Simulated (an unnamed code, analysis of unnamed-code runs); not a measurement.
## CsCaF3 (Pm-3m), nudged elastic band: V_F hop (4.5 Å) (q = +1)

How high is the barrier when F changes place in CsCaF3 (Pm-3m)? The case: V_F hop (4.5 Å), charge +1, in a cell of 60 host atoms with 1 F taken out.

Method: plane-wave PAW DFT, PBEsol; nudged elastic band between two relaxed defect structures at fixed charge in a uniform background, in the unnamed code.

**1. Set-up**

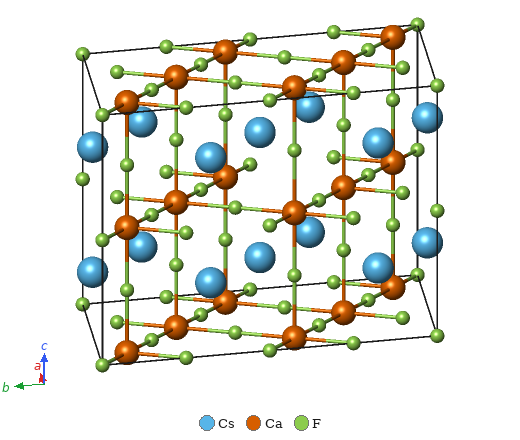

Start, viewed from a free direction; caesium blue, calcium orange, fluorine green. Some periodic images of atoms are drawn too.

The cell holds 59 atoms: 12 Cs, 12 Ca and 35 F. Its edges and angles: a = 10.048 Å, b = 12.710 Å, c = 8.987 Å, α = 90.0°, β = 90.0°, γ = 108.4°. It derives from CsCaF3 (space group Pm-3m). Nearest the centre at fractional (0.667, 0.667, 0.250): F38 at 2.25 Å, Cs33 at 2.25 Å, Cs47 at 2.25 Å, F41 at 2.25 Å, F39 at 2.25 Å, Ca6 at 3.18 Å, Ca35 at 3.18 Å, Ca36 at 3.18 Å. The cell carries charge +1.

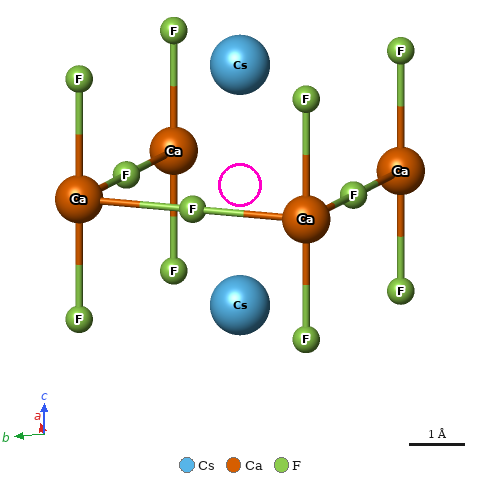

The atoms within 5 Å of the centre. A ring marks the middle of the ideal hop wherever no atom is near it.

The cell's shortest repeat is 9.0 Å.

**2. Relaxation of the start point, charge +1**

The ends come first: from an unrelaxed start the top is counted from too high an energy, and the barrier comes out too low. Small random displacements break the symmetry of the ideal sites, so that the defect can distort if it gains by it. The charge of +1 is set by the electron count, and a uniform background keeps the cell neutral.

File qp1.start/input.yaml:

```yaml
crystal:
  lattice:
    - [8.98746481, 4.4937324, 0.0]
    - [-8.98746481, 8.98746481, 0.0]
    - [0.0, 0.0, 8.98746481]
  atoms:
    - { symbol: Cs, position: [0.0, 0.0, 0.0] }
    - { symbol: Cs, position: [0.33333333, 0.33333333, 0.0] }
    - { symbol: Cs, position: [0.66666667, 0.16666667, 0.0] }
    - { symbol: Ca, position: [0.0, 0.25, 0.25] }
    - { symbol: Ca, position: [0.33333333, 0.08333333, 0.25] }
    - { symbol: Ca, position: [0.66666667, 0.41666667, 0.25] }
    - { symbol: F, position: [0.16666667, 0.16666667, 0.25] }
    - { symbol: F, position: [0.5, 0.0, 0.25] }
    - { symbol: F, position: [0.83333333, 0.33333333, 0.25] }
    - { symbol: F, position: [0.16666667, 0.41666667, 0.25] }
    - { symbol: F, position: [0.5, 0.25, 0.25] }
    - { symbol: F, position: [0.83333333, 0.08333333, 0.25] }
    - { symbol: F, position: [0.0, 0.25, 0.0] }
    - { symbol: F, position: [0.33333333, 0.08333333, 0.0] }
    - { symbol: F, position: [0.66666667, 0.41666667, 0.0] }
    - { symbol: Cs, position: [0.0, 0.0, 0.5] }
    - { symbol: Cs, position: [0.33333333, 0.33333333, 0.5] }
    - { symbol: Cs, position: [0.66666667, 0.16666667, 0.5] }
    - { symbol: Ca, position: [0.0, 0.25, 0.75] }
    - { symbol: Ca, position: [0.33333333, 0.08333333, 0.75] }
    - { symbol: Ca, position: [0.66666667, 0.41666667, 0.75] }
    - { symbol: F, position: [0.16666667, 0.16666667, 0.75] }
    - { symbol: F, position: [0.5, 0.0, 0.75] }
    - { symbol: F, position: [0.83333333, 0.33333333, 0.75] }
    - { symbol: F, position: [0.16666667, 0.41666667, 0.75] }
    - { symbol: F, position: [0.5, 0.25, 0.75] }
    - { symbol: F, position: [0.83333333, 0.08333333, 0.75] }
    - { symbol: F, position: [0.0, 0.25, 0.5] }
    - { symbol: F, position: [0.33333333, 0.08333333, 0.5] }
    - { symbol: F, position: [0.66666667, 0.41666667, 0.5] }
    - { symbol: Cs, position: [0.0, 0.5, 0.0] }
    - { symbol: Cs, position: [0.33333333, 0.83333333, 0.0] }
    - { symbol: Cs, position: [0.66666667, 0.66666667, 0.0] }
    - { symbol: Ca, position: [0.0, 0.75, 0.25] }
    - { symbol: Ca, position: [0.33333333, 0.58333333, 0.25] }
    - { symbol: Ca, position: [0.66666667, 0.91666667, 0.25] }
    - { symbol: F, position: [0.16666667, 0.66666667, 0.25] }
    - { symbol: F, position: [0.5, 0.5, 0.25] }
    - { symbol: F, position: [0.83333333, 0.83333333, 0.25] }
    - { symbol: F, position: [0.16666667, 0.91666667, 0.25] }
    - { symbol: F, position: [0.5, 0.75, 0.25] }
    - { symbol: F, position: [0.0, 0.75, 0.0] }
    - { symbol: F, position: [0.33333333, 0.58333333, 0.0] }
    - { symbol: F, position: [0.66666667, 0.91666667, 0.0] }
    - { symbol: Cs, position: [0.0, 0.5, 0.5] }
    - { symbol: Cs, position: [0.33333333, 0.83333333, 0.5] }
    - { symbol: Cs, position: [0.66666667, 0.66666667, 0.5] }
    - { symbol: Ca, position: [0.0, 0.75, 0.75] }
    - { symbol: Ca, position: [0.33333333, 0.58333333, 0.75] }
    - { symbol: Ca, position: [0.66666667, 0.91666667, 0.75] }
    - { symbol: F, position: [0.16666667, 0.66666667, 0.75] }
    - { symbol: F, position: [0.5, 0.5, 0.75] }
    - { symbol: F, position: [0.83333333, 0.83333333, 0.75] }
    - { symbol: F, position: [0.16666667, 0.91666667, 0.75] }
    - { symbol: F, position: [0.5, 0.75, 0.75] }
    - { symbol: F, position: [0.83333333, 0.58333333, 0.75] }
    - { symbol: F, position: [0.0, 0.75, 0.5] }
    - { symbol: F, position: [0.33333333, 0.58333333, 0.5] }
    - { symbol: F, position: [0.66666667, 0.91666667, 0.5] }
total_charge: 1
basis:
  ecutwfc: 420
  xc_grid: 2
hamiltonian:
  xc: pbesol
kpoints:
  mp_grid: { grid: [1, 1, 1], shift: [0.25, 0.25, 0.25] }
scf:
  occupations: { method: fixed }
  max_iter: 150
output:
  forces: true
relax:
  f_tol: 0.02
  max_steps: 70
  random_displacement: { amplitude: 0.03, seed: 8867 }
```

Launch:

```bash
$ dft run input.yaml --threads 32 --pin off --max-ram 84787MiB --backend cuda --events-out ev --progress --plain --runs-dir out --max-vram 78GiB
```

Numbers of over 12 decimals in the logs are rounded to 6 here.

The program printed:

```text
[... repeated set-up lines and file paths are left out, and long positions are rounded to six places ...]
The last accepted step is kept in <dir> (removed where the run ends without a failure and the disk answers)
Engine: dft, aarch64-unknown-linux-gnu
Pseudopotentials: kind: paw
Pseudopotential: Cs, paw, valence charge 9, recommended cutoff 420 eV (normal), Cs.paw
Pseudopotential: Ca, paw, valence charge 10, recommended cutoff 420 eV (normal), Ca.paw
Pseudopotential: F, paw, valence charge 7, recommended cutoff 420 eV (normal), F.paw
Functional definition: PBEsol
  exchange = pbesol_x
  correlation = pbesol_c
[...]
Crystal: 59 atoms, lattice volume = 1088.937 Å³
Basis set: ecut = 420 eV, 21293 PW (Γ), exchange–correlation on 144×180×128 points (8 copies of the dense FFT grid, shifted against one another)
Bands: 295, of which v1, the nominal top of the filled ones, is band 236 counted from 1 (235 counted from 0)
Symmetry: 1 space group operations
k-points: 1
Non-local potential: Cs, projectors of the file, l = 0: 3, l = 1: 2, l = 2: 2, l = 3: 2
Non-local potential: Ca, projectors of the file, l = 0: 3, l = 1: 2, l = 2: 2
Non-local potential: F, projectors of the file, l = 0: 2, l = 1: 2, l = 2: 1
PAW form: soft (Blöchl's): semilocal exchange-correlation on the pseudo side does not see the compensation charge
PAW frozen core: Cs, regenerated for the run's functional, and the local potential with it (the file was generated under x = pbe(κ = 0.804, μ = 0.219515), c = pbe(β = 0.066725))
PAW frozen core: Ca, regenerated for the run's functional, and the local potential with it (the file was generated under x = pbe(κ = 0.804, μ = 0.219515), c = pbe(β = 0.066725))
PAW frozen core: F, regenerated for the run's functional, and the local potential with it (the file was generated under x = pbe(κ = 0.804, μ = 0.219515), c = pbe(β = 0.066725))
PAW one-centre angular grid: Cs, 194 points (default); XC on 64 Gauss nodes
PAW one-centre angular grid: Ca, 110 points (default); XC on 64 Gauss nodes
PAW one-centre angular grid: F, 110 points (default); XC on 64 Gauss nodes
Initial density: superposition of atomic densities (neutral atoms scaled as one to the charged cell's electrons: chi_scale 0, normalization atom), corrected by the library's trained network
Initial wavefunctions: pseudopotential atomic-orbital guess
[...]
Functional: x = pbesol(κ = 0.804, μ = 0.123457), c = pbesol(β = 0.046)
SCF iter   1: F=—  HF=-116682.029276 eV  |F-HF|=—  |Δ(HF+E_count)|=         —  Δρ=6.30e-3  dr2=7.79e-1  ethr=1.77e-3  ⟨swp⟩=7.0  Hψ=873  notcnv=0  defer=57
preconditioner: auto → Resta (q_TF=auto, 2.373 Å⁻¹)  ε∞=3.0  [insulator: Δε(μ)=4.995 eV  Ē_g=16.936 eV  n_scr=240 (ndim 8)  ℏωp=23.8 eV  f_vac=0.022  ε∞_Penn≈3.0]
SCF iter   2: F=—  HF=-116681.867605 eV  |F-HF|=—  |Δ(HF+E_count)|=   1.62e-1  Δρ=2.23e-3  dr2=2.34e-1  ethr=1.65e-4  ⟨swp⟩=3.0  Hψ=505  notcnv=0  defer=57
[...]
SCF iter   7: F=-116681.836673 eV  HF=-116681.836671 eV  |F-HF|=1.99e-6  |Δ(HF+E_count)|=   1.77e-5  Δρ=3.17e-5  dr2=8.10e-6  ethr=2.12e-9  ⟨swp⟩=3.0  Hψ=1004  notcnv=0
SCF 1 converged in 7 iterations: F = -116681.836673 eV  dr2 = 8.10e-6
  greatest PAW one-centre occupation: 0.996 electrons in one spin orbital (limit 2), on the Ca atom at site 48 (counted from 0), in its partial waves of l = 0
relax step   1: F+E_penalty+E_count = -116681.83667287 eV  Δ(F+E_penalty+E_count) = +0.000e0 eV  max|allowed force component| = 1.983e0 eV/Å  Δτ_max = 0.0000 Å  (7 SCF iters, dr2 threshold 1.00e-5 eV, accepted)
[... the SCF cycles and remarks between the steps are left out from here to the last step ...]
relax step   2: F+E_penalty+E_count = -116682.59528872 eV  Δ(F+E_penalty+E_count) = -7.586e-1 eV  max|allowed force component| = 3.198e-1 eV/Å  Δτ_max = 0.1968 Å  (6 SCF iters, dr2 threshold 1.00e-4 eV, accepted)
relax step   3: F+E_penalty+E_count = -116682.69583353 eV  Δ(F+E_penalty+E_count) = -1.005e-1 eV  max|allowed force component| = 1.109e-1 eV/Å  Δτ_max = 0.0736 Å  (6 SCF iters, dr2 threshold 6.39e-6 eV, accepted)
relax step   4: F+E_penalty+E_count = -116682.70698615 eV  Δ(F+E_penalty+E_count) = -1.115e-2 eV  max|allowed force component| = 4.470e-2 eV/Å  Δτ_max = 0.0950 Å  (7 SCF iters, dr2 threshold 7.69e-7 eV, accepted)
[...]
SCF 5 converged in 6 iterations: F = -116682.709124 eV  dr2 = 9.67e-8
relax step   5: F+E_penalty+E_count = -116682.70912433 eV  Δ(F+E_penalty+E_count) = -2.138e-3 eV  max|allowed force component| = 5.596e-3 eV/Å  Δτ_max = 0.0314 Å  (6 SCF iters, accepted)
SCF converged after 6 iterations
[...]
- { symbol: Cs, position: [0.666530, 0.163325, -0.003214] }
    - { symbol: Ca, position: [-1.7218909392519022e-5, 0.250970, 0.249899] }
    - { symbol: Ca, position: [0.333199, 0.083231, 0.249898] }
    - { symbol: Ca, position: [0.654247, 0.404878, 0.249893] }
    - { symbol: F, position: [0.165096, 0.165775, 0.249886] }
    - { symbol: F, position: [0.501299, 0.000680, 0.249924] }
    - { symbol: F, position: [0.841021, 0.347273, 0.249924] }
    - { symbol: F, position: [0.173427, 0.414114, 0.249883] }
    - { symbol: F, position: [0.496919, 0.247859, 0.249892] }
    - { symbol: F, position: [0.833178, 0.083211, 0.249875] }
    - { symbol: F, position: [-0.001272, 0.249999, -8.989120979109607e-5] }
    - { symbol: F, position: [0.333233, 0.083240, -0.000160] }
    - { symbol: F, position: [0.676600, 0.426840, 0.005125] }
    - { symbol: Cs, position: [-0.000153, 0.003123, 0.503004] }
    - { symbol: Cs, position: [0.329490, 0.332037, 0.503429] }
    - { symbol: Cs, position: [0.666526, 0.163319, 0.502997] }
    - { symbol: Ca, position: [-0.001229, 0.249336, 0.749903] }
    - { symbol: Ca, position: [0.333210, 0.083231, 0.749902] }
    - { symbol: Ca, position: [0.667731, 0.417848, 0.749898] }
    - { symbol: F, position: [0.166040, 0.166595, 0.749920] }
    - { symbol: F, position: [0.500367, -0.000151, 0.749905] }
    - { symbol: F, position: [0.832359, 0.332916, 0.749882] }
    - { symbol: F, position: [0.165842, 0.416481, 0.749904] }
    - { symbol: F, position: [0.500997, 0.251052, 0.749901] }
    - { symbol: F, position: [0.833195, 0.083210, 0.749914] }
    - { symbol: F, position: [-0.001233, 0.249994, 0.499898] }
    - { symbol: F, position: [0.333224, 0.083252, 0.499960] }
    - { symbol: F, position: [0.676543, 0.426843, 0.494669] }
    - { symbol: Cs, position: [0.005873, 0.496944, -0.008733] }
    - { symbol: Cs, position: [0.336897, 0.834407, -0.003638] }
    - { symbol: Cs, position: [0.660511, 0.669499, -0.008708] }
    - { symbol: Ca, position: [0.012142, 0.761587, 0.249895] }
    - { symbol: Ca, position: [0.333164, 0.583213, 0.249893] }
    - { symbol: Ca, position: [0.666377, 0.915450, 0.249904] }
    - { symbol: F, position: [0.150487, 0.655690, 0.249880] }
    - { symbol: F, position: [0.515855, 0.510741, 0.249903] }
    - { symbol: F, position: [0.825332, 0.819145, 0.249926] }
    - { symbol: F, position: [0.169451, 0.918617, 0.249902] }
    - { symbol: F, position: [0.492914, 0.752312, 0.249909] }
    - { symbol: F, position: [-0.010129, 0.739681, 0.005119] }
    - { symbol: F, position: [0.333176, 0.583211, 1.0945557095684677e-5] }
    - { symbol: F, position: [0.667610, 0.916410, -8.51599305072995e-5] }
    - { symbol: Cs, position: [0.005826, 0.496914, 0.508528] }
    - { symbol: Cs, position: [0.336888, 0.834407, 0.503430] }
    - { symbol: Cs, position: [0.660515, 0.669502, 0.508532] }
    - { symbol: Ca, position: [-0.001324, 0.748610, 0.749897] }
    - { symbol: Ca, position: [0.333179, 0.583214, 0.749897] }
    - { symbol: Ca, position: [0.667613, 0.917087, 0.749908] }
    - { symbol: F, position: [0.166982, 0.667045, 0.749898] }
    - { symbol: F, position: [0.499409, 0.499403, 0.749908] }
    - { symbol: F, position: [0.834036, 0.833527, 0.749908] }
    - { symbol: F, position: [0.165426, 0.915405, 0.749891] }
    - { symbol: F, position: [0.500537, 0.749939, 0.749901] }
    - { symbol: F, position: [0.833209, 0.583224, 0.749912] }
    - { symbol: F, position: [-0.010137, 0.739646, 0.494672] }
    - { symbol: F, position: [0.333156, 0.583200, 0.499779] }
    - { symbol: F, position: [0.667617, 0.916414, 0.499899] }
```

It took 2.7 s on 1 × NVIDIA GB200 with 32 threads of Arm Neoverse V2, shared host; peak memory 1.4 GiB; 11 s of CPU time.

The steps of the relaxation:

```
step  energy less that of the first step (eV)  largest force component (eV/Å)
   1                                   0.0000                          1.9825
   2                                  -0.7586                          0.3198
   3                                  -0.8592                          0.1109
   4                                  -0.8703                          0.0447
   5                                  -0.8725                          0.0056
```

The atoms that moved most (Å, from the sites as typed, ahead of the random displacement):

```
atom      dx      dy      dz  length
 F37  -0.046  -0.170   0.000   0.176
 F38   0.046   0.169   0.000   0.176
 F39   0.056  -0.162   0.000   0.171
  F9  -0.056   0.161   0.000   0.171
Ca34   0.005   0.160   0.000   0.160
 Ca6  -0.005  -0.160   0.000   0.160
 F15  -0.002   0.138   0.047   0.146
 F30  -0.002   0.137  -0.047   0.145
```

Neighbours of F41 at the end:

```
atom  distance (Å)
Ca35         2.239
Ca36         2.248
Cs46         3.126
Cs32         3.126
  F8         3.131
 F38         3.151
 F58         3.171
 F43         3.171
 F39         3.176
 F44         3.188
 F59         3.188
```

Read from the output:

| Property | Result |
| --- | --- |
| free energy | -116682.7091 eV |
| r.m.s. move of the farther half of the atoms | 0.02144 Å |
| largest move from the ideal geometry of this structure, a common shift of the far atoms taken out | 0.1810 Å |

The relaxation gained 0.872 eV and ended with a largest force component of 0.0056 eV/Å.

**3. Relaxation of the end point, charge +1**

The end point is relaxed in the same cell and settings, so that the two energies compare. Atoms more than 3.2 Å from the middle of the hop start where the first relaxation left them, the nearer ones on or close to their ideal places, with small random displacements.

File qp1.end/input.yaml:

```yaml
crystal:
  lattice:
    - [8.98746481, 4.4937324, 0.0]
    - [-8.98746481, 8.98746481, 0.0]
    - [0.0, 0.0, 8.98746481]
  atoms:
    - { symbol: Cs, position: [-1.861e-05, 0.00311099, -0.00312202] }
    - { symbol: Cs, position: [0.32959284, 0.33201418, -0.00353217] }
[... 3 atom lines left out ...]
    - { symbol: Ca, position: [0.66666667, 0.41666667, 0.25] }
[... 8 atom lines left out ...]
    - { symbol: F, position: [0.67671393, 0.42681914, 0.00522512] }
[... 14 atom lines left out ...]
    - { symbol: F, position: [0.6766569, 0.42682242, 0.49476916] }
[... 2 atom lines left out ...]
    - { symbol: Cs, position: [0.66666667, 0.66666667, 0.0] }
    - { symbol: Ca, position: [0.0, 0.75, 0.25] }
    - { symbol: Ca, position: [0.33333333, 0.58333333, 0.25] }
    - { symbol: Ca, position: [0.66666667, 0.91666667, 0.25] }
[... 1 atom line left out ...]
    - { symbol: F, position: [0.5, 0.5, 0.25] }
    - { symbol: F, position: [0.83333333, 0.83333333, 0.25] }
[... 1 atom line left out ...]
    - { symbol: F, position: [0.833333, 0.583333, 0.25] }
[... 5 atom lines left out ...]
    - { symbol: Cs, position: [0.66666667, 0.66666667, 0.5] }
[... 9 atom lines left out ...]
    - { symbol: F, position: [-0.01002239, 0.7396255, 0.49477232] }
[... 1 atom line left out ...]
    - { symbol: F, position: [0.66773111, 0.91639291, 0.49999928] }
total_charge: 1
basis:
  ecutwfc: 420
  xc_grid: 2
hamiltonian:
  xc: pbesol
kpoints:
  mp_grid: { grid: [1, 1, 1], shift: [0.25, 0.25, 0.25] }
scf:
  occupations: { method: fixed }
  max_iter: 150
output:
  forces: true
relax:
  f_tol: 0.02
  max_steps: 70
  random_displacement: { amplitude: 0.01, seed: 8867 }
```

The program printed:

```text
[...]
Crystal: 59 atoms, lattice volume = 1088.937 Å³
Basis set: ecut = 420 eV, 21293 PW (Γ), exchange–correlation on 144×180×128 points (8 copies of the dense FFT grid, shifted against one another)
Bands: 295, of which v1, the nominal top of the filled ones, is band 236 counted from 1 (235 counted from 0)
Symmetry: 1 space group operations
k-points: 1
[...]
SCF iter   1: F=—  HF=-116681.879391 eV  |F-HF|=—  |Δ(HF+E_count)|=         —  Δρ=6.28e-3  dr2=7.78e-1  ethr=1.77e-3  ⟨swp⟩=8.0  Hψ=876  notcnv=0  defer=56
[...]
SCF iter   2: F=—  HF=-116681.717798 eV  |F-HF|=—  |Δ(HF+E_count)|=   1.62e-1  Δρ=2.22e-3  dr2=2.33e-1  ethr=1.65e-4  ⟨swp⟩=3.0  Hψ=507  notcnv=0  defer=57
[...]
SCF iter   7: F=-116681.686633 eV  HF=-116681.686630 eV  |F-HF|=3.12e-6  |Δ(HF+E_count)|=   1.89e-5  Δρ=3.14e-5  dr2=8.03e-6  ethr=2.12e-9  ⟨swp⟩=3.0  Hψ=1004  notcnv=0
[...]
- { symbol: Ca, position: [0.000121, 0.249785, 0.749969] }
    - { symbol: Ca, position: [0.334602, 0.083693, 0.749963] }
    - { symbol: Ca, position: [0.665632, 0.415864, 0.749967] }
[...]
- { symbol: Cs, position: [-0.003652, 0.498510, -0.003577] }
    - { symbol: Cs, position: [0.327437, 0.836112, -0.008574] }
    - { symbol: Cs, position: [0.672798, 0.663463, -0.008573] }
    - { symbol: Ca, position: [0.000107, 0.749784, 0.249966] }
    - { symbol: Ca, position: [0.321181, 0.571485, 0.249968] }
    - { symbol: Ca, position: [0.679056, 0.928089, 0.249966] }
[...]
- { symbol: Cs, position: [-0.003657, 0.498504, 0.503513] }
    - { symbol: Cs, position: [0.327429, 0.836109, 0.508509] }
    - { symbol: Cs, position: [0.672779, 0.663451, 0.508498] }
    - { symbol: Ca, position: [0.000113, 0.749780, 0.749964] }
    - { symbol: Ca, position: [0.334641, 0.584447, 0.749970] }
    - { symbol: Ca, position: [0.665596, 0.915125, 0.749965] }
[...]
- { symbol: F, position: [0.832794, 0.583032, 0.749968] }
    - { symbol: F, position: [0.000106, 0.749779, 0.499846] }
    - { symbol: F, position: [0.343377, 0.593410, 0.494721] }
    - { symbol: F, position: [0.656857, 0.906164, 0.494720] }
[key lines of the parts left out:]
SCF converged after 6 iterations
```

Wall time 3.1 s (1 × NVIDIA GB200 with 32 threads); peak memory 1.4 GiB.

Step by step:

```
step  energy less that of the first step (eV)  largest force component (eV/Å)
   1                                   0.0000                          1.8208
   2                                  -0.8634                          0.3025
   3                                  -1.0123                          0.1579
   4                                  -1.0219                          0.0296
   5                                  -1.0222                          0.0321
   6                                  -1.0225                          0.0021
```

The atoms that moved most (Å, from the sites as typed, ahead of the random displacement):

```
atom      dx      dy      dz  length
 F37   0.094   0.338   0.000   0.351
  F9   0.052  -0.174   0.000   0.182
  F8   0.053  -0.174   0.000   0.182
 F39  -0.043  -0.169   0.000   0.174
 F38  -0.053   0.160   0.000   0.169
Ca35  -0.003  -0.161   0.000   0.161
Ca36   0.009   0.159   0.000   0.159
 F15  -0.008  -0.141  -0.047   0.149
```

Neighbours of F41 at the end:

```
atom  distance (Å)
Ca34         2.239
 Ca6         2.248
Cs31         3.129
Cs45         3.129
  F9         3.133
 F39         3.149
 F57         3.171
 F42         3.171
 F38         3.173
 F15         3.188
 F30         3.188
```

This step gave:

```yaml
free_energy: -116682.7092 eV
r_m_s_move_of_the_farther_half_of_the_atoms: 0.04086 Å
largest_move_from_the_ideal_geometry_of_this_structure_a_common_shift_of_the_far_atoms_taken_out: 0.1750 Å
```

The relaxation gained 1.023 eV and ended with a largest force component of 0.0021 eV/Å. The end lies within 1 meV of the start.

(Continued in part 2 of 3.)

[Logs are printed without paths, hosts, clocks, repeated set-up lines and the standing remarks that a program may print on its own settings, such as how far it seeks lower states.]

[Hosts, paths, dates, database ids (printed as entryN), source tags and the programs' standing remarks are cut or masked in the printed files.]
